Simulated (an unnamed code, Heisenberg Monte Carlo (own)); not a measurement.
# MnF3: the spin model worked by hand

The couplings of MnF3 come from one DFT run. What ordering temperature do they give in mean field, and can the program's values be reproduced by hand?

Main program and level: unnamed code; r²SCAN with U = 2 eV on Mn d; plane-wave spin-polarised DFT, collinear, default PAW files, exchange couplings from one run's states.

In doubt: couplings from runs with rigid moments are approximate, which bears on exchange couplings and what follows from them.

**1. The structure**

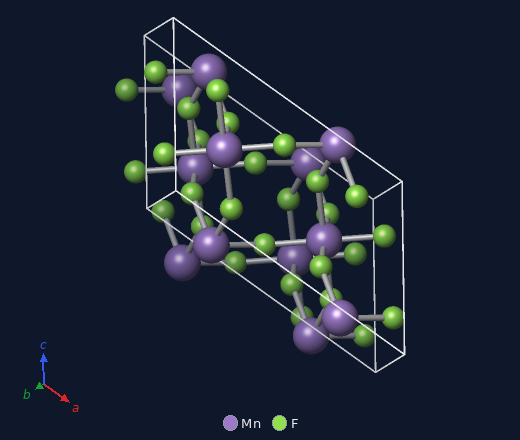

Start, viewed slightly off an axis; manganese light purple, fluorine green. 1×2×1 cells are drawn. This picture shows the conventional cell, with its axes. Some periodic images of atoms are drawn too.

**2. Given**

input.yaml reads:

```yaml
crystal:
  lattice:
    - [4.452, -2.5185, 0.0]
    - [4.452, 2.5185, 0.0]
    - [-3.1822884822, 0.0, 4.4775418357]
  atoms:
    - { symbol: Mn, position: [0.0, 0.5, 0.5], spin: 3.3 }
    - { symbol: Mn, position: [0.5, 0.0, 0.0], spin: 3.3 }
    - { symbol: F, position: [0.84, 0.768, 0.232] }
    - { symbol: F, position: [0.232, 0.16, 0.268] }
    - { symbol: F, position: [0.16, 0.232, 0.768] }
    - { symbol: F, position: [0.768, 0.84, 0.732] }
    - { symbol: F, position: [0.633, 0.367, 0.25] }
    - { symbol: F, position: [0.367, 0.633, 0.75] }
magnetization:
  spin_polarized: true
kpoints:
  mp_grid: { grid: [8, 8, 8] }
  band_path:
    path:
      - [0.0, 0.0, 0.0]
      - [-0.3704166353, 0.3704166353, 0.0]
      - [-0.6295833647, -0.3704166353, 0.0]
      - [-0.5, -0.5, 0.0]
      - [0.0, 0.0, 0.0]
      - [-0.5, -0.5, 0.5]
      - [-0.7426563872, -0.2573436128, 0.5]
    npoints: 11
hamiltonian:
  xc: r2scan
  hubbard:
    sites: [{ species: Mn, l: d, u_eff: 2.0, starting_ns: occupation_matrices }]
    projectors: ortho-atomic
scf:
  occupations: { method: fermi_dirac, width: 0.02 }
  lower_state_search: "off"
output:
  write_bands: true
  eigenstates:
    nscf_kmesh: { grid: [8, 8, 8] }
    top_band: c72
    exchange_couplings: { magnetic: [{ species: Mn }], moments: rigid }
checkpoint:
  read: ground.run
```

On the command line:

```console
$ dft run input.yaml --threads 4 --pin off --max-ram 8192MiB --backend cpu --events-out ev --progress --plain --runs-dir out
```

Numbers of over 12 decimals in the logs are rounded to 6 here.

The program printed:

```text
[...]
k-point 0 ↑: bands = [... 32 lower, 0.7160, 0.7494, 1.0329, 1.4686, 1.4895, 1.8190, 2.5900, 2.6353, ... 8 higher]
  k-point 1 ↑: bands = [... 32 lower, 0.7610, 0.9663, 1.1790, 1.5138, 1.5376, 1.7897, 2.6194, 2.6447, ... 8 higher]
  k-point 2 ↑: bands = [... 32 lower, 1.0121, 1.2136, 1.3393, 1.6106, 1.6276, 1.7084, 2.7047, 2.7182, ... 8 higher]
  k-point 149 ↓: bands = [... 32 lower, 7.7013, 7.7013, 7.7820, 7.7820, 7.8087, 7.8087, 8.3921, 8.3921, ... 8 higher]
Occupation matrices written to <dir>
[key lines of the parts left out:]
SCF converged after 16 iterations
Magnetization: 8.0000 μB (40.0000 up, 32.0000 down)
Free energy (F): -12670.188268 eV
Fermi energy:    4.019262 eV
```

The job ended after 2.6 min (4 threads of AMD EPYC 7B13 (Zen 3), shared host; peak memory 3.1 GiB; 10 min of CPU time).

This run about the ferromagnetic state, at rigid moments, gave the couplings below. The convention is E = −Σ J_ij e_i·e_j over ordered pairs of unit vectors, so every pair counts twice and J > 0 favours parallel moments. The Mn atoms that carry the moments see the same couplings, so one of them stands for all; s is +1 for neighbours whose moment is parallel in this state and −1 for opposed ones.

```
distance (Å)  neighbours z   s   J (meV)
        3.63             2  +1       1.2
        3.73             4  +1      4.73
        5.04             2  +1   -0.0056
        5.11             2  +1    0.0921
        5.11             2  +1    -0.122
        5.29             2  +1   -0.0777
        5.29             2  +1    0.0924
        5.49             2  +1   -0.0444
        6.21             4  +1    0.0039
        6.44             2  +1  -0.00503
        6.72             2  +1   0.00224
        7.27             2  +1   0.00305
        7.45             2  +1    -0.399
        7.45             2  +1    0.0193
```

Shells beyond 7.45 Å are left out: from this cut on the running sum stays, over the next shells, within 2.5 % of the sum out to 11.9 Å, so closeness to the program's value is partly built in; the exercise shows the formula.

**3. The molecular field**

Replace the neighbours of one spin by their thermal mean, ⟨e_j⟩ = s_j m ẑ. Since each pair enters the energy twice, the spin feels E = −h e_z with h = 2 J₀ m and J₀ = Σ z s J. A classical unit vector in this field has m = L(h/k_BT), and the Langevin function starts as L(x) ≈ x/3. A solution with m ≠ 0 first appears where 2 J₀/(3 k_BT) = 1.

| distance (Å) | z × s × J | term (meV) | running J₀ (meV) | 2 J₀/3k_B (K) |
| --- | --- | --- | --- | --- |
| 3.63 | 2 × (+1) × (1.2) | 2.4 | 2.4 | 18.6 |
| 3.73 | 4 × (+1) × (4.73) | 18.9 | 21.3 | 165 |
| 5.04 | 2 × (+1) × (-0.0056) | -0.0112 | 21.3 | 165 |
| 5.11 | 2 × (+1) × (0.0921) | 0.184 | 21.5 | 166 |
| 5.11 | 2 × (+1) × (-0.122) | -0.244 | 21.2 | 164 |
| 5.29 | 2 × (+1) × (-0.0777) | -0.155 | 21.1 | 163 |
| 5.29 | 2 × (+1) × (0.0924) | 0.185 | 21.3 | 165 |
| 5.49 | 2 × (+1) × (-0.0444) | -0.0888 | 21.2 | 164 |
| 6.21 | 4 × (+1) × (0.0039) | 0.0156 | 21.2 | 164 |
| 6.44 | 2 × (+1) × (-0.00503) | -0.0101 | 21.2 | 164 |
| 6.72 | 2 × (+1) × (0.00224) | 0.00448 | 21.2 | 164 |
| 7.27 | 2 × (+1) × (0.00305) | 0.0061 | 21.2 | 164 |
| 7.45 | 2 × (+1) × (-0.399) | -0.798 | 20.4 | 158 |
| 7.45 | 2 × (+1) × (0.0193) | 0.0386 | 20.4 | 158 |

With k_B = 0.08617 meV/K: T = 2 × 20.45 / (3 × 0.08617) = 158 K. The program, summing all shells, gives 158 K.

**4. Energies of other orders**

The energy of a collinear order is −Σ z s J a spin, with the signs s of that order. Summed by program over every pair out to 11.9 Å, against the free energies of self-consistent runs at a smearing of 0.02 eV (meV a magnetic atom, above «ferro ++»; q in fractions of the reciprocal vectors of the smallest cell):

| typed order | from the couplings | self-consistent | largest moment (μB) |
| --- | --- | --- | --- |
| antiferro q=(1/2,1/2,0) +−+− | 4.74 | 6.68 | 3.25 |
| antiferro q=(1/2,1/2,1/2) +−+− | 19.5 | 21.6 | 3.23 |
| antiferro q=(0,0,1/2) +−+− | 19.7 | 21.8 | 3.23 |
| antiferro +− | 42.6 | 47.6 | 3.20 |

**5. Results**

| Item | Value |
| --- | --- |
| J₀ from the table | 20.4 meV |
| mean-field temperature by hand | 158 K |
| mean-field temperature of the program | 158 K |

In words: The table gives J₀ = 20.4 meV and a mean-field temperature of 158 K, 0.25 % from the program's value. Summed by distance, the neighbours at 3.73 Å support the order most, with 18.9 meV. The negative terms, 6 of 14, work against the order and lower J₀ by 1.31 meV together. The couplings miss the energies of the other orders by up to 29 %; leaving out the last 1 Å of pairs moves the sums by up to 0.0394 meV. Fluctuations lower the estimate: 90.0 K by Tyablikov, 97.9 K by Monte Carlo (own code), smoothed heat-capacity peak and 107 K by its susceptibility peak, against 158 K in mean field.

What this leaves open: In sibling runs with other settings (strain; 6 of 6 at rigid moments) the mean-field temperature, where this order stays the lowest by its couplings, runs from 152 to 161 K. This exercise is set only for crystals whose listed pairs give the program's mean-field value within 4 %, so that agreement is no test of the method. Temperatures are for classical spins of fixed length. Couplings at rigid moments can miss size and sign. The cell is a database entry; whether it is the phase that this substance takes at low temperature was not checked, so the results belong to this structure alone. The program's own search for lower states was off in the run that this rests on.

[Logs and program files are shortened in this print: banners, set-up blocks, solver, clock and traceback lines can be left out without a mark of their own.]

[Logs are printed without paths, hosts, clocks, repeated set-up lines and the standing remarks that a program may print on its own settings, such as how far it seeks lower states.]

[Hosts, paths, dates, database ids (printed as entryN), source tags and the programs' standing remarks are cut or masked in the printed files.]

[Where a cell is said to come from a database of computed structures, the database is the Materials Project.]
